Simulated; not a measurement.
**CH12O12Si3Sn: single points with varied inputs**

How do the results and run time of CH12O12Si3Sn respond when the settings are drawn wide?

Program: an electronic-structure code, Gaussian basis. Level of theory: the settings change from run to run. These are calculated values, not measurements.

### 1 The relaxed structure

The geometry comes from an earlier relaxation with PBE0-D4 in a triple-zeta def2 set; it is a stationary point, not always the lowest conformer. Sn takes a core potential in def2 sets; no spin-orbit term is included.

SMILES `[CH3][Sn]([O][Si](O)(O)O)([O][Si](O)(O)O)[O][Si](O)(O)O`, 29 atoms, charge 0, spin multiplicity 1.

Atoms are counted from 1 here; the program's logs count them from 0.

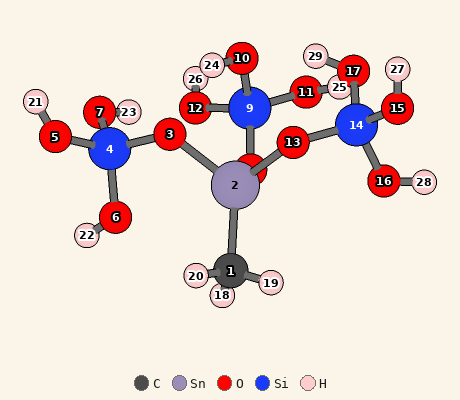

The structure; carbon dark grey, tin purple, oxygen red, silicon blue, hydrogen pink; atoms are numbered from 1 in the order of the file.

### 2 B3LYP/x2c-TZVPPall

Set apart from the defaults: multiplicity 3, atoms shaken by 0.08 Å, D3(BJ) with three-body dispersion, high accuracy.

in.yaml reads:

```yaml
crystal:
  periodic: [false, false, false]
  atoms:
    - {symbol: C, position_ang: [-3.108825, 0.039915, 0.163610]}
    - {symbol: Sn, position_ang: [-1.052308, 0.056277, 0.376839]}
    - {symbol: O, position_ang: [-0.104509, 1.840070, 0.089724]}
    - {symbol: Si, position_ang: [-0.453026, 2.694628, -1.119132]}
    - {symbol: O, position_ang: [-0.583711, 4.368865, -0.797046]}
    - {symbol: O, position_ang: [-1.746969, 2.343860, -1.695769]}
    - {symbol: O, position_ang: [0.841488, 2.493230, -2.304895]}
    - {symbol: O, position_ang: [-0.222563, -0.872362, -0.991792]}
    - {symbol: Si, position_ang: [1.515204, -0.812724, -1.335119]}
    - {symbol: O, position_ang: [2.141375, 0.021566, 0.061829]}
    - {symbol: O, position_ang: [2.166755, -2.112046, -1.224177]}
    - {symbol: O, position_ang: [1.693787, -0.108472, -2.652974]}
    - {symbol: O, position_ang: [-0.336629, -0.489283, 1.939403]}
    - {symbol: Si, position_ang: [0.346387, -1.754386, 2.550356]}
    - {symbol: O, position_ang: [0.303694, -2.155448, 4.086153]}
    - {symbol: O, position_ang: [-0.783896, -2.967590, 1.725190]}
    - {symbol: O, position_ang: [1.781503, -2.194194, 1.944370]}
    - {symbol: H, position_ang: [-3.448664, -0.222490, -0.574962]}
    - {symbol: H, position_ang: [-3.635481, -0.755099, 1.147413]}
    - {symbol: H, position_ang: [-3.589824, 1.074687, 0.573976]}
    - {symbol: H, position_ang: [0.228702, 4.745328, -0.979207]}
    - {symbol: H, position_ang: [-2.189614, 2.493715, -2.647767]}
    - {symbol: H, position_ang: [1.013738, 1.749411, -2.471550]}
    - {symbol: H, position_ang: [1.737839, 0.881877, 0.088334]}
    - {symbol: H, position_ang: [2.320264, -2.736942, -0.351561]}
    - {symbol: H, position_ang: [2.657277, -0.276567, -3.239126]}
    - {symbol: H, position_ang: [1.037717, -1.922613, 4.547952]}
    - {symbol: H, position_ang: [-0.666328, -3.943522, 2.093183]}
    - {symbol: H, position_ang: [2.124837, -1.308254, 1.472092]}
basis:
  gaussian: {orbitals: x2c-TZVPPall}
magnetization: {spin_polarized: true, initial_magnetization: 2}
hamiltonian: {xc: {name: B3LYP}, dispersion: d3bjatm}
accuracy: high
output: {forces: true}
```

Run with:

```console
$ dft run in.yaml --threads 11 --pin off --events-out ev --progress --plain --max-ram 110592MiB --backend cuda --devices 0, --max-vram 75GiB
```

The program printed (excerpt; [...] marks lines left out):

```text
Functional definition: B3LYP
  name "B3LYP"
  cite "Stephens, Devlin, Chabalowski & Frisch, J. Phys. Chem. 98, 11623 (1994) doi:10.1021/j100096a001"
  cite "Becke, Phys. Rev. A 38, 3098 (1988) doi:10.1103/PhysRevA.38.3098"
  cite "Lee, Yang & Parr, Phys. Rev. B 37, 785 (1988) doi:10.1103/PhysRevB.37.785"
  cite "Vosko, Wilk & Nusair, Can. J. Phys. 58, 1200 (1980) doi:10.1139/p80-159"
[...]
13742 factors; integrals over basis functions are off by at most 6.4e-7 eV
[...]
mean field -217593.01444586 eV, -7996.3957910429 hartree, gradient 3.3e-8 eV, S^2 2.006536; 10 other end points of the search recorded, 0 dependent functions left out
[...]
reference -217593.01452010 eV, -7996.3957937712 hartree; 104, 102 occupied and 653, 655 virtual orbitals, 13742 factors
Total energy: -217594.85967602 eV, -7996.4636020005 hartree
Relativity: scalar
Atom 0 at    -3.108825     0.039915     0.163610 Å, force     1.145186     5.015749    18.129226 eV/Å
Atom 1 at    -1.052308     0.056277     0.376839 Å, force    -3.331964     3.060007    -1.470613 eV/Å
Atom 2 at    -0.104509     1.840070     0.089724 Å, force     1.437555    -1.450959     3.118004 eV/Å
Atom 3 at    -0.453026     2.694628    -1.119132 Å, force     7.286218     5.980027    -1.561369 eV/Å
Atom 4 at    -0.583711     4.368865    -0.797046 Å, force    -1.616017    -2.816013     0.122807 eV/Å
[...]
Atom 13 at     0.346387    -1.754386     2.550356 Å, force    -1.685096    -3.376325    -1.911588 eV/Å
Atom 14 at     0.303694    -2.155448     4.086153 Å, force    -3.422762    -0.914035    -0.783235 eV/Å
Atom 15 at    -0.783896    -2.967590     1.725190 Å, force     1.454849    -1.731531     2.084624 eV/Å
Atom 16 at     1.781503    -2.194194     1.944370 Å, force     1.718493     3.008655    -1.561798 eV/Å
Atom 17 at    -3.448664    -0.222490    -0.574962 Å, force    -6.252535    -4.779039   -14.166770 eV/Å
Atom 18 at    -3.635481    -0.755099     1.147413 Å, force     1.749388     1.852842    -2.778915 eV/Å
Atom 19 at    -3.589824     1.074687     0.573976 Å, force     1.326736    -2.173553    -1.354053 eV/Å
Atom 20 at     0.228702     4.745328    -0.979207 Å, force     2.589350     1.714170    -0.387572 eV/Å
Atom 21 at    -2.189614     2.493715    -2.647767 Å, force     1.783593    -0.433280     3.617175 eV/Å
Atom 22 at     1.013738     1.749411    -2.471550 Å, force     4.176700   -17.299200    -4.113959 eV/Å
Atom 23 at     1.737839     0.881877     0.088334 Å, force    -0.152566     0.983234     0.487089 eV/Å
Atom 24 at     2.320264    -2.736942    -0.351561 Å, force    -0.748388     2.531459    -3.238178 eV/Å
Atom 25 at     2.657277    -0.276567    -3.239126 Å, force    -3.489251     0.677383     2.145720 eV/Å
Atom 26 at     1.037717    -1.922613     4.547952 Å, force     3.275954     0.896206     2.422766 eV/Å
Atom 27 at    -0.666328    -3.943522     2.093183 Å, force    -0.326604     2.830156    -1.048332 eV/Å
Atom 28 at     2.124837    -1.308254     1.472092 Å, force    -0.524542    -2.266580     0.801818 eV/Å
Dipole moment:     0.112908    -0.344299    -0.013900 e Å
```

It took 90 s on 1 × H100 with 11 threads, shared host; peak host memory 5.7 GiB.

Largest force 19.678 eV/Å, dipole 1.74 D, ⟨S²⟩ 2.007.

### 3 revPBE0/def2-SVP

in.yaml reads:

```yaml
crystal:
  periodic: [false, false, false]
  atoms:
    - {symbol: C, position_ang: [-3.215704, 0.062345, 0.323639]}
    - {symbol: Sn, position_ang: [-1.121005, 0.138538, 0.376876]}
    - {symbol: O, position_ang: [-0.158197, 1.843139, 0.161810]}
    - {symbol: Si, position_ang: [-0.362091, 2.747377, -1.178298]}
    - {symbol: O, position_ang: [-0.478522, 4.336141, -0.852634]}
    - {symbol: O, position_ang: [-1.808781, 2.195013, -1.737179]}
    - {symbol: O, position_ang: [0.851795, 2.578663, -2.243161]}
    - {symbol: O, position_ang: [-0.172196, -0.879716, -1.000323]}
    - {symbol: Si, position_ang: [1.422064, -0.849124, -1.249839]}
    - {symbol: O, position_ang: [2.169875, 0.017307, -0.055714]}
    - {symbol: O, position_ang: [2.137012, -2.302067, -1.289447]}
    - {symbol: O, position_ang: [1.651184, -0.124827, -2.710051]}
    - {symbol: O, position_ang: [-0.357863, -0.488419, 2.055932]}
    - {symbol: Si, position_ang: [0.288792, -1.927386, 2.422166]}
    - {symbol: O, position_ang: [0.345321, -2.203945, 4.029047]}
    - {symbol: O, position_ang: [-0.703220, -3.055997, 1.777369]}
    - {symbol: O, position_ang: [1.803643, -2.035342, 1.803899]}
    - {symbol: H, position_ang: [-3.512110, -0.241479, -0.678126]}
    - {symbol: H, position_ang: [-3.553080, -0.658812, 1.065635]}
    - {symbol: H, position_ang: [-3.603773, 1.055769, 0.539209]}
    - {symbol: H, position_ang: [0.314760, 4.855880, -0.987566]}
    - {symbol: H, position_ang: [-2.104115, 2.500154, -2.595793]}
    - {symbol: H, position_ang: [1.117417, 1.687615, -2.523789]}
    - {symbol: H, position_ang: [1.765765, 0.872340, 0.146392]}
    - {symbol: H, position_ang: [2.146756, -2.770174, -0.447454]}
    - {symbol: H, position_ang: [2.509751, -0.261365, -3.116102]}
    - {symbol: H, position_ang: [1.138972, -1.915650, 4.481204]}
    - {symbol: H, position_ang: [-0.632998, -3.949823, 2.113304]}
    - {symbol: H, position_ang: [2.120537, -1.226173, 1.368995]}
basis:
  gaussian: {orbitals: def2-SVP}
hamiltonian: {xc: {name: revPBE0}}
output: {forces: true}
```

Run with:

```console
$ dft run in.yaml --threads 11 --pin off --events-out ev --progress --plain --max-ram 110592MiB --backend cpu
```

The program printed (excerpt; [...] marks lines left out):

```text
Functional definition: revPBE0
  name "revPBE0"
  cite "Zhang & Yang, Phys. Rev. Lett. 80, 890 (1998) doi:10.1103/PhysRevLett.80.890"
  cite "Adamo & Barone, J. Chem. Phys. 110, 6158 (1999) doi:10.1063/1.478522"
  cite "Perdew, Burke & Ernzerhof, Phys. Rev. Lett. 77, 3865 (1996) doi:10.1103/PhysRevLett.77.3865"
[...]
3146 factors; integrals over basis functions are off by at most 1.1e-3 eV
[...]
mean field -55234.49974486 eV, -2029.8304263351 hartree, gradient 4.9e-5 eV, S^2 0.000000; 0 other end points of the search recorded, 0 dependent functions left out
[...]
reference -55234.49980137 eV, -2029.8304284115 hartree; 89, 89 occupied and 233, 233 virtual orbitals, 3146 factors
Total energy: -55234.49980137 eV, -2029.8304284115 hartree
Atom 0 at    -3.215704     0.062345     0.323639 Å, force     0.004974    -0.016826     0.012334 eV/Å
[...]
Atom 19 at    -3.603773     1.055769     0.539209 Å, force    -0.125830     0.287839     0.062314 eV/Å
Atom 20 at     0.314760     4.855880    -0.987566 Å, force     0.118317     0.081922    -0.016822 eV/Å
Atom 21 at    -2.104115     2.500154    -2.595793 Å, force    -0.072706     0.045852    -0.154375 eV/Å
Atom 22 at     1.117417     1.687615    -2.523789 Å, force     0.060977    -0.105914    -0.097123 eV/Å
Atom 23 at     1.765765     0.872340     0.146392 Å, force    -0.061489     0.179008     0.049423 eV/Å
Atom 24 at     2.146756    -2.770174    -0.447454 Å, force     0.004745    -0.053243     0.133460 eV/Å
Atom 25 at     2.509751    -0.261365    -3.116102 Å, force     0.143088    -0.026456    -0.081409 eV/Å
Atom 26 at     1.138972    -1.915650     4.481204 Å, force     0.119185     0.045748     0.074740 eV/Å
Atom 27 at    -0.632998    -3.949823     2.113304 Å, force     0.002846    -0.142405     0.053912 eV/Å
Atom 28 at     2.120537    -1.226173     1.368995 Å, force     0.083610     0.113819    -0.059420 eV/Å
Dipole moment:    -0.199168     0.128462    -0.180287 e Å
```

Run time: 15 s. Hardware: 11 threads, shared host.

Largest force 0.788 eV/Å, dipole 1.43 D.

### 4 wB97/def2-SVP

Edit in.yaml of step 3 so:

```diff
@@ -34,3 +34,3 @@
   gaussian: {orbitals: def2-SVP}
-hamiltonian: {xc: {name: revPBE0}}
+hamiltonian: {xc: {name: wB97}}
 output: {forces: true}
```

Same command.

The program printed:

```text
Functional definition: wB97
  name "wB97"
  cite "Chai & Head-Gordon, J. Chem. Phys. 128, 084106 (2008) doi:10.1063/1.2834918"
  cite "Becke, J. Chem. Phys. 107, 8554 (1997) doi:10.1063/1.475007"
  parameter omega = 0.4/bohr
  parameter cx1 = 1.13116
  parameter cx2 = -2.74915
  parameter cx3 = 12.0900
  parameter cx4 = -5.71642
  parameter css1 = -2.55352
  parameter css2 = 11.8926
  parameter css3 = -26.9452
  parameter css4 = 17.0927
  parameter cos1 = 3.99051
  parameter cos2 = -17.0066
  parameter cos3 = 1.07292
  parameter cos4 = 8.88211
  # The coefficients of nought are those of the uniform gas.
  exchange = spin_sum(e_x_unif_sr(omega)*poly(b97_u_x, 1, cx1, cx2, cx3, cx4)) + exact_x_lr(omega)
  correlation = spin_sum(e_c_pw_same_spin*poly(b97_u_same, 1, css1, css2, css3, css4))
      + integral(e_c_pw_opposite_spin*poly(b97_u_opposite, 1, cos1, cos2, cos3, cos4))
3449 factors; their error is unknown
1031 factors; integrals over basis functions are off by at most 1.1e-5 eV
mean field evaluation 1: about -55219.9070 eV, gradient 1.3e2 eV
mean field evaluation 2: about -55224.7976 eV, gradient 1.2e2 eV
mean field evaluation 4: about -55248.3180 eV, gradient 4.4e0 eV
mean field evaluation 8: about -55248.3488 eV, gradient 5.5e-2 eV
mean field evaluation 16: about -55248.1924 eV, gradient 1.5e-4 eV
mean field -55248.19237676 eV, -2030.3336212763 hartree, gradient 4.1e-5 eV, S^2 0.000000; 0 other end points of the search recorded, 0 dependent functions left out
the calculation of the forces begins
reference -55248.19236068 eV, -2030.3336206851 hartree; 89, 89 occupied and 233, 233 virtual orbitals, 3449 factors
Total energy: -55248.19236068 eV, -2030.3336206851 hartree
Atom 0 at    -3.215704     0.062345     0.323639 Å, force     0.467144     0.019257    -0.001052 eV/Å
Atom 1 at    -1.121005     0.138538     0.376876 Å, force    -0.886627     0.057419     0.088240 eV/Å
Atom 2 at    -0.158197     1.843139     0.161810 Å, force     0.374698    -0.207523     0.541675 eV/Å
Atom 3 at    -0.362091     2.747377    -1.178298 Å, force     0.091114     0.345531    -0.016721 eV/Å
Atom 4 at    -0.478522     4.336141    -0.852634 Å, force    -0.174021     0.631920     0.150909 eV/Å
Atom 5 at    -1.808781     2.195013    -1.737179 Å, force    -0.577350    -0.409499    -0.060670 eV/Å
Atom 6 at     0.851795     2.578663    -2.243161 Å, force     0.507394    -0.065328    -0.411289 eV/Å
Atom 7 at    -0.172196    -0.879716    -1.000323 Å, force    -0.614257    -0.202654    -0.096803 eV/Å
Atom 8 at     1.422064    -0.849124    -1.249839 Å, force     0.147446    -0.232998    -0.220435 eV/Å
Atom 9 at     2.169875     0.017307    -0.055714 Å, force     0.291146     0.233252     0.561282 eV/Å
Atom 10 at     2.137012    -2.302067    -1.289447 Å, force     0.336153    -0.588432    -0.107090 eV/Å
Atom 11 at     1.651184    -0.124827    -2.710051 Å, force    -0.029654     0.459258    -0.542308 eV/Å
Atom 12 at    -0.357863    -0.488419     2.055932 Å, force    -0.105105     0.584363     0.136321 eV/Å
Atom 13 at     0.288792    -1.927386     2.422166 Å, force    -0.036407    -0.167826     0.224460 eV/Å
Atom 14 at     0.345321    -2.203945     4.029047 Å, force    -0.056040    -0.170024     0.629569 eV/Å
Atom 15 at    -0.703220    -3.055997     1.777369 Å, force    -0.448200    -0.316622    -0.377134 eV/Å
Atom 16 at     1.803643    -2.035342     1.803899 Å, force     0.647916    -0.132133    -0.383727 eV/Å
Atom 17 at    -3.512110    -0.241479    -0.678126 Å, force    -0.136189    -0.105155    -0.344542 eV/Å
Atom 18 at    -3.553080    -0.658812     1.065635 Å, force    -0.148755    -0.248121     0.250261 eV/Å
Atom 19 at    -3.603773     1.055769     0.539209 Å, force    -0.162567     0.341245     0.071646 eV/Å
Atom 20 at     0.314760     4.855880    -0.987566 Å, force     0.135124     0.137649    -0.013014 eV/Å
Atom 21 at    -2.104115     2.500154    -2.595793 Å, force    -0.117113     0.038210    -0.186986 eV/Å
Atom 22 at     1.117417     1.687615    -2.523789 Å, force     0.107702    -0.154803    -0.147688 eV/Å
Atom 23 at     1.765765     0.872340     0.146392 Å, force    -0.074350     0.281921     0.080683 eV/Å
Atom 24 at     2.146756    -2.770174    -0.447454 Å, force     0.024230    -0.103104     0.211158 eV/Å
Atom 25 at     2.509751    -0.261365    -3.116102 Å, force     0.178905    -0.018709    -0.129329 eV/Å
Atom 26 at     1.138972    -1.915650     4.481204 Å, force     0.139989     0.041934     0.127644 eV/Å
Atom 27 at    -0.632998    -3.949823     2.113304 Å, force    -0.023735    -0.192697     0.044198 eV/Å
Atom 28 at     2.120537    -1.226173     1.368995 Å, force     0.141407     0.143670    -0.079258 eV/Å
Dipole moment:    -0.192578     0.129068    -0.183180 e Å
```

Wall time 21 s (11 threads, shared host).

Largest force 0.893 eV/Å, dipole 1.42 D.

### 5 B97/def2-SVPD

Options: finite nuclei, high accuracy.

Edit in.yaml of step 4 so:

```diff
@@ -33,4 +33,4 @@
 basis:
-  gaussian: {orbitals: def2-SVP}
-hamiltonian: {xc: {name: wB97}}
-output: {forces: true}
+  gaussian: {orbitals: def2-SVPD, nuclear_model: gaussian}
+hamiltonian: {xc: {name: B97}}
+accuracy: high
```

Run with:

```console
$ dft run in.yaml --threads 11 --pin off --events-out ev --progress --plain --max-ram 110592MiB --backend cuda --devices 0, --max-vram 75GiB
```

The program printed (excerpt; [...] marks lines left out):

```text
Functional definition: B97
  name "B97"
  cite "Becke, J. Chem. Phys. 107, 8554 (1997) doi:10.1063/1.475007"
[...]
      + integral(e_c_pw_opposite_spin*poly(b97_u_opposite, cos0, cos1, cos2))
9740 factors; integrals over basis functions are off by at most 3.5e-8 eV
[...]
mean field -55242.89822478 eV, -2030.1390647795 hartree, gradient 7.9e-8 eV, S^2 0.000000; 0 other end points of the search recorded, 0 dependent functions left out
reference -55242.89822989 eV, -2030.1390649672 hartree; 89, 89 occupied and 407, 407 virtual orbitals, 9740 factors
Total energy: -55242.89822989 eV, -2030.1390649672 hartree
```

Wall time 22 s (1 × H100 with 11 threads, shared host); peak host memory 3.1 GiB.

### 6 wB97/def2-TZVPP

Options: charge +1, multiplicity 2, restricted open-shell orbitals, atoms shaken by 0.15 Å.

in.yaml reads:

```yaml
crystal:
  periodic: [false, false, false]
  atoms:
    - {symbol: C, position_ang: [-3.031278, 0.146367, 0.055750]}
    - {symbol: Sn, position_ang: [-0.817978, 0.015399, 0.410358]}
    - {symbol: O, position_ang: [-0.173794, 1.741315, -0.150562]}
    - {symbol: Si, position_ang: [-0.520340, 2.816456, -1.129489]}
    - {symbol: O, position_ang: [-0.656626, 4.142325, -0.957847]}
    - {symbol: O, position_ang: [-1.805670, 1.977186, -1.774790]}
    - {symbol: O, position_ang: [0.914693, 2.749746, -2.109641]}
    - {symbol: O, position_ang: [-0.324574, -0.901379, -0.614033]}
    - {symbol: Si, position_ang: [1.567517, -1.011777, -1.269739]}
    - {symbol: O, position_ang: [2.240345, 0.064258, -0.422274]}
    - {symbol: O, position_ang: [2.443686, -2.349371, -1.145220]}
    - {symbol: O, position_ang: [1.558258, -0.192922, -2.926126]}
    - {symbol: O, position_ang: [-0.272135, -0.439430, 2.030448]}
    - {symbol: Si, position_ang: [0.141046, -1.842704, 2.421266]}
    - {symbol: O, position_ang: [0.345269, -2.114145, 4.008192]}
    - {symbol: O, position_ang: [-0.823423, -3.223607, 1.889478]}
    - {symbol: O, position_ang: [2.148656, -2.042856, 1.964827]}
    - {symbol: H, position_ang: [-3.519986, -0.389737, -0.692193]}
    - {symbol: H, position_ang: [-3.549864, -0.675996, 1.240296]}
    - {symbol: H, position_ang: [-3.564798, 1.060177, 0.414490]}
    - {symbol: H, position_ang: [0.256156, 4.856032, -1.061682]}
    - {symbol: H, position_ang: [-1.847738, 2.457934, -2.636851]}
    - {symbol: H, position_ang: [1.078869, 1.790073, -2.593708]}
    - {symbol: H, position_ang: [1.839990, 0.820012, 0.202478]}
    - {symbol: H, position_ang: [2.279758, -2.742314, -0.224257]}
    - {symbol: H, position_ang: [2.488186, -0.447856, -3.055679]}
    - {symbol: H, position_ang: [1.118668, -1.782311, 4.648281]}
    - {symbol: H, position_ang: [-0.546249, -3.887329, 2.303243]}
    - {symbol: H, position_ang: [2.112589, -1.229014, 1.370372]}
basis:
  gaussian: {orbitals: def2-TZVPP}
total_charge: 1
magnetization: {spin_polarized: false, initial_magnetization: 1}
hamiltonian: {xc: {name: wB97}}
output: {forces: true}
```

Launched as before.

The program printed (excerpt; [...] marks lines left out):

```text
Functional definition: wB97
  name "wB97"
  cite "Chai & Head-Gordon, J. Chem. Phys. 128, 084106 (2008) doi:10.1063/1.2834918"
  cite "Becke, J. Chem. Phys. 107, 8554 (1997) doi:10.1063/1.475007"
[...]
  # The coefficients of nought are those of the uniform gas.
[...]
      + integral(e_c_pw_opposite_spin*poly(b97_u_opposite, 1, cos1, cos2, cos3, cos4))
3952 factors; their error is unknown
1222 factors; integrals over basis functions are off by at most 2.4e-5 eV
[...]
mean field -55260.83757240 eV, -2030.7983236447 hartree, gradient 3.4e-5 eV, S^2 0.750000; 6 other end points of the search recorded, 0 dependent functions left out
[...]
reference -55260.83755448 eV, -2030.7983229861 hartree; 89, 88 occupied and 658, 659 virtual orbitals, 3952 factors
Total energy: -55260.83755448 eV, -2030.7983229861 hartree
[...]
Atom 19 at    -3.564798     1.060177     0.414490 Å, force     1.050854    -0.092162    -1.159797 eV/Å
Atom 20 at     0.256156     4.856032    -1.061682 Å, force    -4.647229    -3.291167     0.467606 eV/Å
Atom 21 at    -1.847738     2.457934    -2.636851 Å, force    -1.054637    -1.132022     0.455563 eV/Å
Atom 22 at     1.078869     1.790073    -2.593708 Å, force    -0.422240     3.647398     1.903649 eV/Å
Atom 23 at     1.839990     0.820012     0.202478 Å, force     1.624435    -2.276467    -2.758134 eV/Å
Atom 24 at     2.279758    -2.742314    -0.224257 Å, force     0.831443     0.351056    -1.391564 eV/Å
Atom 25 at     2.488186    -0.447856    -3.055679 Å, force    -0.073194     0.588582    -1.065981 eV/Å
Atom 26 at     1.118668    -1.782311     4.648281 Å, force    -2.769950    -1.126608    -2.780531 eV/Å
Atom 27 at    -0.546249    -3.887329     2.303243 Å, force     3.531055    -9.198714     5.530113 eV/Å
Atom 28 at     2.112589    -1.229014     1.370372 Å, force     1.172622    -1.460147     1.218973 eV/Å
Dipole moment:    -1.202455     0.525367     0.381087 e Å
```

It took 27 s on 1 × H100 with 11 threads, shared host.

Largest force 42.614 eV/Å.

[end of part 1 of 2]

Hardware used for the timed runs behind this: 11 threads (processor not recorded), plus one NVIDIA H100 GPU for 3 of the runs. The program was a development build.
